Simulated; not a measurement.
# Migration path: V_S in LaSF

An S vacancy in LaSF (P4/nmm), in a supercell of 48 atoms. A path for an S atom between two relaxed sites was found by the nudged elastic band method with five images, the highest of which climbs to the saddle (r²SCAN). Points are images; the line only guides the eye.

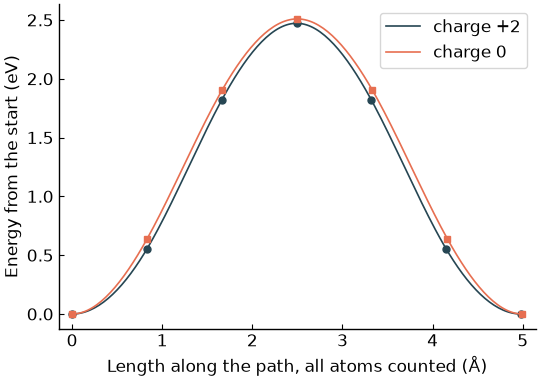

The hop is easiest in charge state +2 and hardest in 0. The barrier in charge state +2 is 2.47 eV, the same both ways to within 0.01 eV. At the highest image the moving S atom is 2.67 Å from its nearest neighbour, a La atom, against 2.94 Å at the start. The barrier in charge state 0 is 2.51 eV, the same both ways to within 0.01 eV. With an assumed attempt frequency of 10¹³ per second, that means practically no hops at 300 K in charge state +2. No image-charge correction is applied; it largely cancels along a path at fixed charge. The host's structure is taken as given; whether LaSF has it at room conditions isn't tested.

Unless a measurement is named, the values are calculated.

What the underlying runs cost (nudged elastic band, r2SCAN, La16S15F16, 47 atoms, k-mesh 1×1×1, cutoff 500 eV), all on 8 threads of Arm Neoverse N1, shared host:

| charge | wall time |
| --- | --- |
| +2 | 14 min |
| 0 | 15 min |
